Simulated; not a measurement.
# Ta₆HCN₆: geometry relaxation (part 1 of 2)

System: Ta₆HCN₆ (slab, 14 atoms in the cell).
Method: DFT PBEsol, scalar-relativistic, plane waves, PAW, no spin polarisation.

The structure derives from an entry of the Crystallography Open Database. The input holds or restrains some coordinates. Forces given for the steps count only the free coordinates. It belongs to a series of runs on one base structure; here: CH put at a hollow N-N-Ta site. Figures and captions count atoms from 1; the log counts them from 0 in places.

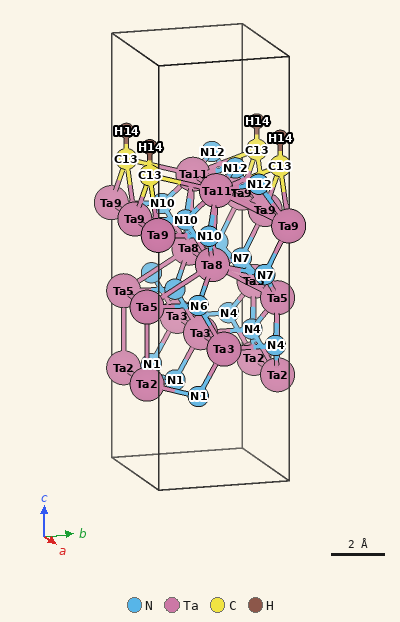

Figure 1. The input geometry (ball-and-stick view of the 2 × 1 repeat of the cell, with the vacuum cut short, seen slightly off an axis; atoms are numbered from 1 in the order of the input). An atom can appear more than once, as a periodic image.

## Key numbers

```csv
quantity,value
outcome,converged under the restraints of the input
electrons treated,113
free energy,−61380.5810 eV
"work function, top face",4.49 eV
"work function, bottom face",4.72 eV
Fermi energy,3.211 eV
gap on the k-point mesh,none (metallic)
final volume,421.65 Å³
work function (upper face),4.49 eV
"largest force (length of the vector) at the end, held atoms and coordinates included",3.898 eV/Å
hardware,"2 threads of Arm Neoverse V1, 24 GiB of memory available, shared host"
wall time,13 min (CPU time 25 min)
peak memory,1.1 GiB
```

Warnings of the run: the exchange-correlation potential is rough where the density is thin. Spin–orbit coupling is left out, which matters for Ta. The cell holds an odd number of electrons but the run has no spin polarisation, so a band is left half filled.

## Input
```yaml
crystal:
  lattice:
    - [2.8959972776, 0.0, 0.0]
    - [0.0, 5.1789208688, 0.0]
    - [0.0, 0.0, 28.1136749785]
  atoms:
    - { symbol: "N", position: [0.0, 0.3033145299, 0.3023439663] }
    - { symbol: Ta, position: [0.5, 0.0, 0.3119219846] }
    - { symbol: Ta, position: [0.0, 0.5, 0.3650998661] }
    - { symbol: "N", position: [0.0, 0.8933709402, 0.3650998661] }
    - { symbol: Ta, position: [0.5, 0.0, 0.4182777477] }
    - { symbol: "N", position: [0.0, 0.3033145299, 0.427855766] }
    - { symbol: "N", position: [0.0, 0.8120351403, 0.4639278315] }
    - { symbol: Ta, position: [0.5, 0.5007561726, 0.4704317451] }
    - { symbol: Ta, position: [0.0, -0.0044633574, 0.5286609871] }
    - { symbol: "N", position: [0.0, 0.3848858399, 0.5223766605] }
    - { symbol: Ta, position: [0.5, 0.5315047168, 0.5721549598] }
    - { symbol: "N", position: [0.0, 0.7657687243, 0.5891600168] }
    - { symbol: C, position: [0.5, 0.0210140551, 0.5998309803] }
    - { symbol: H, position: [0.5, 0.0210140551, 0.6389578466] }
basis:
  ecutwfc: 420
kpoints:
  mp_grid: { grid: [10, 6, 1] }
hamiltonian:
  xc: pbesol
scf:
  occupations: { method: gaussian, width: 0.1 }
output:
  forces: true
  eigenvalues: true
  write_density: true
  write_potential: true
  elf: true
  volumetric_format: npy
relax:
  adjacent_minimum: "off"
  f_tol: 0.03
  max_steps: 70
  constraints: [{ sites: [0, 1, 2, 3, 4, 5] }]
efield:
  axis: 3
  dipole_correction: true
  ramp_width: 0.04
```

Launch command:
```bash
dft run input.yaml --threads 2 --pin off --max-ram 5120MiB --backend cpu --events-out ev --progress --plain --runs-dir out
```

## What the program printed
```
Engine: dft, aarch64-unknown-linux-gnu
Pseudopotentials: kind: paw
Pseudopotential: N, paw, valence charge 5, recommended cutoff 420 eV (normal), N.paw
Pseudopotential: Ta, paw, valence charge 13, recommended cutoff 420 eV (normal), Ta.paw
Pseudopotential: C, paw, valence charge 4, recommended cutoff 420 eV (normal), C.paw
Pseudopotential: H, paw, valence charge 1, recommended cutoff 420 eV (normal), H.paw
Functional definition: PBEsol
  exchange = pbesol_x
  correlation = pbesol_c
Crystal: 14 atoms, lattice volume = 421.653 Å³
Basis set: ecut = 420 eV, 8177 PW (Γ), exchange–correlation on 40×72×384 points (8 copies of the dense FFT grid, shifted against one another)
Bands: 71, of which v1, the nominal top of the filled ones, is band 57 counted from 1 (56 counted from 0)
Symmetry: 2 space group operations
Space group: Pm (ITA 6), of the structure as read, at distance tolerance 7.5e-5 Å
k-points: 24 of 60 (time reversal used)
Non-local potential: N, projectors of the file, l = 0: 2, l = 1: 2, l = 2: 1
Non-local potential: Ta, projectors of the file, l = 0: 3, l = 1: 2, l = 2: 2, l = 3: 1
Non-local potential: C, projectors of the file, l = 0: 2, l = 1: 2, l = 2: 1
Non-local potential: H, projectors of the file, l = 0: 2, l = 1: 1
PAW form: soft (Blöchl's): semilocal exchange-correlation on the pseudo side does not see the compensation charge
PAW frozen core: N, regenerated for the run's functional, and the local potential with it (the file was generated under x = pbe(κ = 0.804, μ = 0.2195149727645171), c = pbe(β = 0.06672455060314922))
PAW frozen core: Ta, regenerated for the run's functional, and the local potential with it (the file was generated under x = pbe(κ = 0.804, μ = 0.2195149727645171), c = pbe(β = 0.06672455060314922))
PAW frozen core: C, regenerated for the run's functional, and the local potential with it (the file was generated under x = pbe(κ = 0.804, μ = 0.2195149727645171), c = pbe(β = 0.06672455060314922))
PAW one-centre angular grid: N, 110 points (default); XC on 64 Gauss nodes
PAW one-centre angular grid: Ta, 590 points (default); XC on 64 Gauss nodes
PAW one-centre angular grid: C, 110 points (default); XC on 64 Gauss nodes
PAW one-centre angular grid: H, 110 points (default); XC on 64 Gauss nodes
Initial density: superposition of atomic densities (neutral atoms: chi_scale 0, normalization atom), corrected by the library's trained network
Initial wavefunctions: pseudopotential atomic-orbital guess
Functional: x = pbesol(κ = 0.804, μ = 0.12345679012345678), c = pbesol(β = 0.046)
SCF iter   1: F=—  HF=-61377.714334 eV  |F-HF|=—  |Δ(HF+E_count)|=         —  Δρ=1.21e-2  dr2=4.59e0  ethr=1.77e-3  p=0.097 e·Å  D=4.15e-2 V/Å  ΔV_dip=-1.17 eV  dr2_dipole=1.39e0  V_vac-E_F(+/−)=3.76/4.92 eV  ⟨swp⟩=9.3  Hψ=9120  notcnv=0
efield: sawtooth ramp at fractional position 0.9507 (placed from the atoms, in the widest stretch of the axis that holds none; the zero of the levels goes with the place), width 0.0400; the density the first Hamiltonian is built on has a dipole p = 0.097 e·Å; the dipole correction subtracts the counter field D = 4.15e-2 V/Å, which shifts the + side's vacuum level by -1.17 eV against the − side's; the planar-averaged density in the ramp window peaks in size at 8.0e-6 e/Å³
preconditioner: auto → LDOS  [metal: Δε(μ)=0.032 eV  Ē_g=8.911 eV  σ=0.100 eV  W_gap=0.18  n_scr=58 (ndim 8)  ℏωp=14.6 eV  f_vac=0.591  D(μ)=6.63/eV (n_scr^D=36)  β→1.0]
SCF iter   2: F=—  HF=-61377.560281 eV  |F-HF|=—  |Δ(HF+E_count)|=   1.54e-1  Δρ=7.00e-3  dr2=8.16e-1  ethr=1.77e-3  p=0.131 e·Å  D=5.62e-2 V/Å  ΔV_dip=-1.58 eV  dr2_dipole=1.74e-1  V_vac-E_F(+/−)=3.09/4.67 eV  ⟨swp⟩=2.6  Hψ=2685  notcnv=0  defer=194
SCF iter   3: F=—  HF=-61377.515823 eV  |F-HF|=—  |Δ(HF+E_count)|=   4.45e-2  Δρ=1.82e-3  dr2=6.74e-2  ethr=7.22e-4  p=0.136 e·Å  D=5.83e-2 V/Å  ΔV_dip=-1.64 eV  dr2_dipole=1.58e-2  V_vac-E_F(+/−)=3.08/4.72 eV  ⟨swp⟩=2.0  Hψ=2172  notcnv=0  defer=194
SCF iter   4: F=—  HF=-61377.514049 eV  |F-HF|=—  |Δ(HF+E_count)|=   1.77e-3  Δρ=5.78e-4  dr2=3.67e-3  ethr=5.96e-5  p=0.138 e·Å  D=5.94e-2 V/Å  ΔV_dip=-1.67 eV  dr2_dipole=5.16e-5  V_vac-E_F(+/−)=3.01/4.68 eV  ⟨swp⟩=1.9  Hψ=1863  notcnv=0  defer=191
SCF iter   5: F=—  HF=-61377.514609 eV  |F-HF|=—  |Δ(HF+E_count)|=   5.60e-4  Δρ=2.57e-4  dr2=5.85e-4  ethr=3.25e-6  p=0.139 e·Å  D=5.97e-2 V/Å  ΔV_dip=-1.68 eV  dr2_dipole=7.64e-5  V_vac-E_F(+/−)=3.00/4.67 eV  ⟨swp⟩=2.1  Hψ=2344  notcnv=0  defer=191
SCF iter   6: F=—  HF=-61377.514645 eV  |F-HF|=—  |Δ(HF+E_count)|=   3.59e-5  Δρ=1.35e-4  dr2=1.48e-4  ethr=5.18e-7  p=0.139 e·Å  D=5.97e-2 V/Å  ΔV_dip=-1.68 eV  dr2_dipole=2.73e-5  V_vac-E_F(+/−)=2.99/4.67 eV  ⟨swp⟩=2.1  Hψ=2248  notcnv=0  defer=191
SCF iter   7: F=-61377.514669 eV  HF=-61377.514665 eV  |F-HF|=4.39e-6  |Δ(HF+E_count)|=   2.06e-5  Δρ=7.60e-5  dr2=1.98e-5  ethr=1.99e-8  p=0.139 e·Å  D=5.98e-2 V/Å  ΔV_dip=-1.68 eV  dr2_dipole=7.02e-7  V_vac-E_F(+/−)=2.99/4.67 eV  ⟨swp⟩=26.2  Hψ=20490  notcnv=0
SCF 1 converged in 7 iterations: F = -61377.514669 eV  dr2 = 1.98e-5
  greatest PAW one-centre occupation: 1.000 electrons in one spin orbital (limit 2), on the Ta atom at site 2 (counted from 0), in its partial waves of l = 0
relax step   1: F+E_penalty+E_count = -61377.51466949 eV  Δ(F+E_penalty+E_count) = +0.000e0 eV  max|allowed force component| = 4.526e0 eV/Å  Δτ_max = 0.0000 Å  (7 SCF iters, dr2 threshold 2.25e-5 eV, accepted)
Initial density: handed on by an earlier stage of this run
Initial wavefunctions: those handed on with the density
SCF iter   1: F=—  HF=-61378.957262 eV  |F-HF|=—  |Δ(HF+E_count)|=         —  Δρ=1.53e-2  dr2=1.19e1  ethr=3.10e-3  p=0.139 e·Å  D=5.98e-2 V/Å  ΔV_dip=-1.68 eV  dr2_dipole=4.73e0  V_vac-E_F(+/−)=3.10/4.78 eV  ⟨swp⟩=5.9  Hψ=4079  notcnv=0  defer=136
efield: sawtooth ramp at fractional position 0.9507 (handed on by an earlier solve), width 0.0400; the density the first Hamiltonian is built on has a dipole p = 0.139 e·Å; the dipole correction subtracts the counter field D = 5.98e-2 V/Å, which shifts the + side's vacuum level by -1.68 eV against the − side's; the planar-averaged density in the ramp window peaks in size at 4.0e-6 e/Å³
preconditioner: auto → LDOS  [metal: Δε(μ)=0.049 eV  Ē_g=8.917 eV  σ=0.100 eV  W_gap=0.26  n_scr=58 (ndim 8)  ℏωp=14.6 eV  f_vac=0.590  D(μ)=7.23/eV (n_scr^D=36)  β→1.0]
SCF iter   2: F=—  HF=-61378.715477 eV  |F-HF|=—  |Δ(HF+E_count)|=   2.42e-1  Δρ=7.03e-3  dr2=1.89e0  ethr=3.10e-3  p=0.118 e·Å  D=5.06e-2 V/Å  ΔV_dip=-1.42 eV  dr2_dipole=7.02e-1  V_vac-E_F(+/−)=3.19/4.61 eV  ⟨swp⟩=2.6  Hψ=2636  notcnv=0  defer=136
SCF iter   3: F=—  HF=-61378.657929 eV  |F-HF|=—  |Δ(HF+E_count)|=   5.75e-2  Δρ=1.76e-3  dr2=3.30e-2  ethr=1.67e-3  p=0.119 e·Å  D=5.09e-2 V/Å  ΔV_dip=-1.43 eV  dr2_dipole=2.68e-3  V_vac-E_F(+/−)=3.25/4.68 eV  ⟨swp⟩=2.0  Hψ=2024  notcnv=0  defer=136
SCF iter   4: F=—  HF=-61378.649005 eV  |F-HF|=—  |Δ(HF+E_count)|=   8.92e-3  Δρ=5.86e-4  dr2=2.38e-3  ethr=2.92e-5  p=0.119 e·Å  D=5.09e-2 V/Å  ΔV_dip=-1.43 eV  dr2_dipole=2.73e-4  V_vac-E_F(+/−)=3.24/4.67 eV  ⟨swp⟩=3.1  Hψ=3445  notcnv=0  defer=126
SCF iter   5: F=—  HF=-61378.649247 eV  |F-HF|=—  |Δ(HF+E_count)|=   2.42e-4  Δρ=2.27e-4  dr2=3.68e-4  ethr=2.10e-6  p=0.118 e·Å  D=5.08e-2 V/Å  ΔV_dip=-1.43 eV  dr2_dipole=1.71e-5  V_vac-E_F(+/−)=3.24/4.67 eV  ⟨swp⟩=2.0  Hψ=2285  notcnv=0  defer=126
SCF iter   6: F=-61378.649225 eV  HF=-61378.649278 eV  |F-HF|=5.37e-5  |Δ(HF+E_count)|=   3.13e-5  Δρ=9.36e-5  dr2=7.16e-5  ethr=8.85e-8  p=0.118 e·Å  D=5.08e-2 V/Å  ΔV_dip=-1.43 eV  dr2_dipole=1.86e-6  V_vac-E_F(+/−)=3.24/4.67 eV  ⟨swp⟩=27.8  Hψ=21663  notcnv=0
SCF 2 converged in 6 iterations: F = -61378.649225 eV  dr2 = 7.16e-5
relax step   2: F+E_penalty+E_count = -61378.64922460 eV  Δ(F+E_penalty+E_count) = -1.135e0 eV  max|allowed force component| = 3.490e0 eV/Å  Δτ_max = 0.1948 Å  (6 SCF iters, dr2 threshold 1.00e-4 eV, accepted)
[... from here on the SCF iterations and repeated set-up lines of each step are left out, up to the last step ...]
SCF 3 converged in 7 iterations: F = -61379.600042 eV  dr2 = 2.19e-5
relax step   3: F+E_penalty+E_count = -61379.60004242 eV  Δ(F+E_penalty+E_count) = -9.508e-1 eV  max|allowed force component| = 2.572e0 eV/Å  Δτ_max = 0.1941 Å  (7 SCF iters, dr2 threshold 1.00e-4 eV, accepted)
SCF 4 converged in 6 iterations: F = -61380.146696 eV  dr2 = 7.80e-5
relax step   4: F+E_penalty+E_count = -61380.14669568 eV  Δ(F+E_penalty+E_count) = -5.467e-1 eV  max|allowed force component| = 3.812e0 eV/Å  Δτ_max = 0.1991 Å  (6 SCF iters, dr2 threshold 1.00e-4 eV, accepted)
SCF 5 converged in 6 iterations: F = -61380.413067 eV  dr2 = 2.04e-5
relax step   5: F+E_penalty+E_count = -61380.41306678 eV  Δ(F+E_penalty+E_count) = -2.664e-1 eV  max|allowed force component| = 1.452e0 eV/Å  Δτ_max = 0.2000 Å  (6 SCF iters, dr2 threshold 1.00e-4 eV, accepted)
SCF 6 converged in 6 iterations: F = -61380.551074 eV  dr2 = 1.63e-5
relax step   6: F+E_penalty+E_count = -61380.55107418 eV  Δ(F+E_penalty+E_count) = -1.380e-1 eV  max|allowed force component| = 2.597e-1 eV/Å  Δτ_max = 0.2000 Å  (6 SCF iters, dr2 threshold 1.00e-4 eV, accepted)
SCF 7 converged in 7 iterations: F = -61380.569585 eV  dr2 = 1.16e-6
relax step   7: F+E_penalty+E_count = -61380.56958524 eV  Δ(F+E_penalty+E_count) = -1.851e-2 eV  max|allowed force component| = 1.789e-1 eV/Å  Δτ_max = 0.0555 Å  (7 SCF iters, dr2 threshold 4.22e-6 eV, accepted)
SCF 8 converged in 9 iterations: F = -61380.479415 eV  dr2 = 9.32e-7
relax step   8: F+E_penalty+E_count = -61380.47941518 eV  Δ(F+E_penalty+E_count) = +9.017e-2 eV  max|allowed force component| = 1.598e0 eV/Å  Δτ_max = 0.1603 Å  (9 SCF iters, dr2 threshold 2.00e-6 eV, rejected (line search))
SCF 9 converged in 10 iterations: F = -61380.553591 eV  dr2 = 7.62e-8
relax step   9: F+E_penalty+E_count = -61380.55359141 eV  Δ(F+E_penalty+E_count) = +1.599e-2 eV  max|allowed force component| = 8.715e-1 eV/Å  Δτ_max = 0.0707 Å  (10 SCF iters, rejected (line search))
SCF 10 converged in 8 iterations: F = -61380.579472 eV  dr2 = 4.55e-8
relax step  10: F+E_penalty+E_count = -61380.57947228 eV  Δ(F+E_penalty+E_count) = -9.887e-3 eV  max|allowed force component| = 7.108e-2 eV/Å  Δτ_max = 0.0347 Å  (8 SCF iters, accepted)
SCF 11 converged in 7 iterations: F = -61380.580302 eV  dr2 = 3.96e-8
relax step  11: F+E_penalty+E_count = -61380.58030187 eV  Δ(F+E_penalty+E_count) = -8.296e-4 eV  max|allowed force component| = 1.437e-1 eV/Å  Δτ_max = 0.0299 Å  (7 SCF iters, accepted)
SCF 12 converged in 5 iterations: F = -61380.580713 eV  dr2 = 1.15e-6
relax step  12: F+E_penalty+E_count = -61380.58071272 eV  Δ(F+E_penalty+E_count) = -4.108e-4 eV  max|allowed force component| = 7.270e-2 eV/Å  Δτ_max = 0.0141 Å  (5 SCF iters, dr2 threshold 3.26e-6 eV, accepted)
SCF 13 converged in 4 iterations: F = -61380.581007 eV  dr2 = 1.19e-6
relax step  13: F+E_penalty+E_count = -61380.58100658 eV  Δ(F+E_penalty+E_count) = -2.939e-4 eV  max|allowed force component| = 2.163e-2 eV/Å  Δτ_max = 0.0114 Å  (4 SCF iters, dr2 threshold 1.35e-6 eV, accepted)
iter 1 solved again at ethr=1.06e-9 eV; its pass at ethr=3.10e-3 eV (dr2=1.19e-6 eV) is discarded
SCF iter   1: F=—  HF=-61380.580865 eV  |F-HF|=—  |Δ(HF+E_count)|=         —  Δρ=1.27e-5  dr2=1.19e-6  ethr=1.06e-9  p=0.018 e·Å  D=7.93e-3 V/Å  ΔV_dip=-0.22 eV  dr2_dipole=3.72e-8  V_vac-E_F(+/−)=4.49/4.72 eV  ⟨swp⟩=1.0  Hψ=4128  notcnv=0
efield: sawtooth ramp at fractional position 0.9507 (handed on by an earlier solve), width 0.0400; the density the first Hamiltonian is built on has a dipole p = 0.018 e·Å; the dipole correction subtracts the counter field D = 7.93e-3 V/Å, which shifts the + side's vacuum level by -0.22 eV against the − side's; the planar-averaged density in the ramp window peaks in size at 5.2e-6 e/Å³
preconditioner: auto → LDOS  [metal: Δε(μ)=0.015 eV  Ē_g=8.852 eV  σ=0.100 eV  W_gap=0.08  n_scr=58 (ndim 8)  ℏωp=14.6 eV  f_vac=0.596  D(μ)=6.07/eV (n_scr^D=32)  β→1.0]
SCF iter   2: F=—  HF=-61380.581007 eV  |F-HF|=—  |Δ(HF+E_count)|=   1.43e-4  Δρ=1.39e-5  dr2=1.43e-6  ethr=1.06e-9  p=0.018 e·Å  D=7.90e-3 V/Å  ΔV_dip=-0.22 eV  dr2_dipole=3.26e-8  V_vac-E_F(+/−)=4.49/4.72 eV  ⟨swp⟩=2.9  Hψ=2628  notcnv=0
SCF iter   3: F=—  HF=-61380.581007 eV  |F-HF|=—  |Δ(HF+E_count)|=   1.07e-7  Δρ=4.78e-6  dr2=1.22e-7  ethr=1.06e-9  p=0.018 e·Å  D=7.91e-3 V/Å  ΔV_dip=-0.22 eV  dr2_dipole=1.18e-9  V_vac-E_F(+/−)=4.49/4.72 eV  ⟨swp⟩=2.3  Hψ=2208  notcnv=0
SCF iter   4: F=-61380.581007 eV  HF=-61380.581007 eV  |F-HF|=3.00e-8  |Δ(HF+E_count)|=   2.89e-8  Δρ=1.08e-6  dr2=5.83e-9  ethr=8.85e-11  p=0.018 e·Å  D=7.91e-3 V/Å  ΔV_dip=-0.22 eV  dr2_dipole=5.35e-13  V_vac-E_F(+/−)=4.49/4.72 eV  ⟨swp⟩=12.8  Hψ=13613  notcnv=0
SCF 14 converged in 4 iterations: F = -61380.581007 eV  dr2 = 5.83e-9
relax step  14: F+E_penalty+E_count = -61380.58100735 eV  Δ(F+E_penalty+E_count) = -7.668e-7 eV  max|allowed force component| = 2.204e-2 eV/Å  Δτ_max = 0.0000 Å  (4 SCF iters, accepted)
```

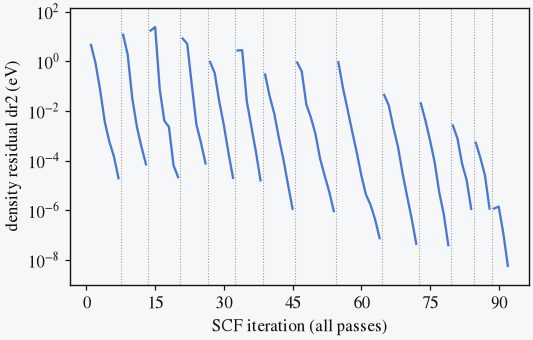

Figure 2. Convergence of the self-consistent field: density residual dr2 against the SCF iteration. The dotted lines part the SCF passes of the relaxation: geometry steps, rejected trials and re-solves on a re-selected basis. The 14 passes take 4 to 10 iterations each, 92 in all.

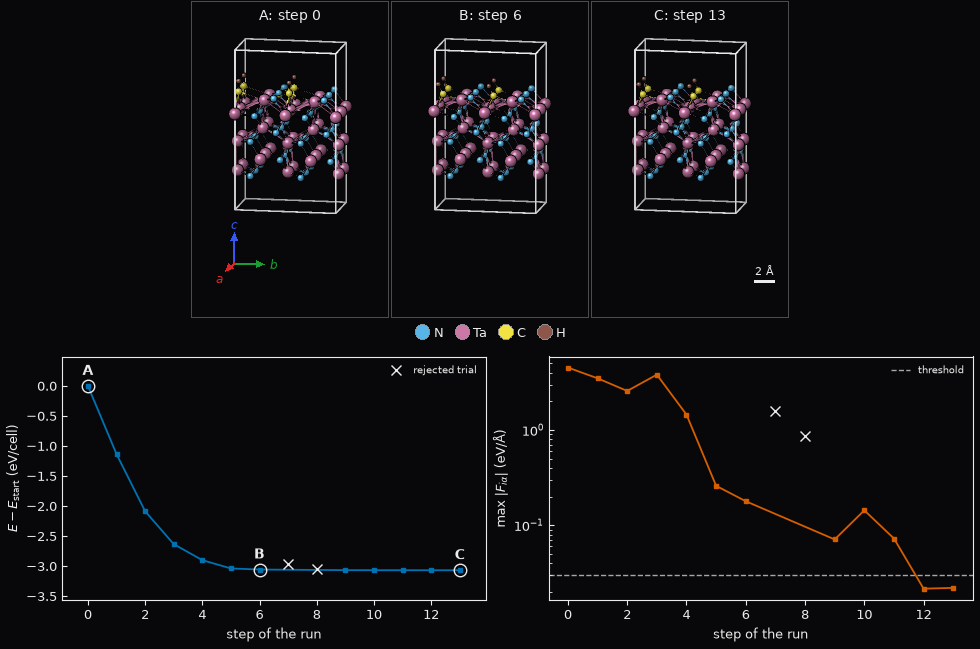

Figure 3. Frames of the restrained relaxation (ball-and-stick view of the 2 × 2 repeat of the cell, with the vacuum cut short, seen slightly off an axis) above the curves, on which the letters mark them (the first geometry is step 0 here and step 1 in the log).

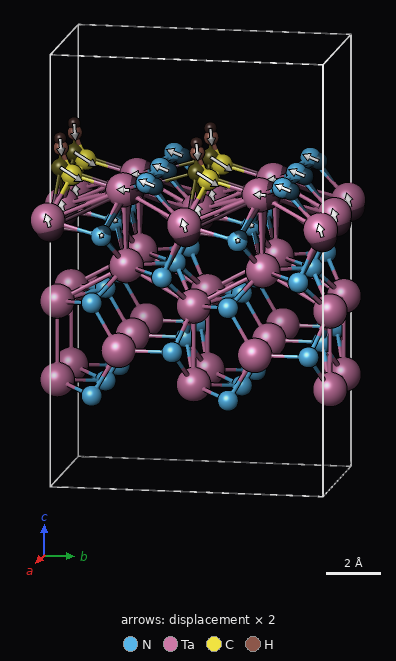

Figure 4. Start (faint) and end (solid) with the displacements as white arrows, magnified 2 times (ball-and-stick view of the 2 × 2 repeat of the cell, with the vacuum cut short, seen slightly off an axis). The energy falls by 3.066 eV per cell of the calculation in 13 geometry steps. The largest force component goes from 4.5 to 0.022 eV/Å. The line search rejected the trial steps at points 7, 8 (counted from 0) and went back. C13 moves most: 0.51 Å. Largest moves by element: C 0.51 Å, H 0.35 Å, N 0.35 Å, Ta 0.28 Å. The lattice vectors keep their values. Among the contacts that change: Ta11–C13 2.756 → 2.009 Å, Ta9–C13 2.473 → 2.155 Å, Ta9–Ta11 3.361 → 3.117 Å, N7–Ta9 2.053 → 2.201 Å. Among the angles that change: Ta9–C13–H14 144.0° → 121.0°, Ta11–C13–H14 106.4° → 126.6°, Ta9–C13–Ta11 79.8° → 96.9°. (Atoms are counted from 1 in the order of the input.)
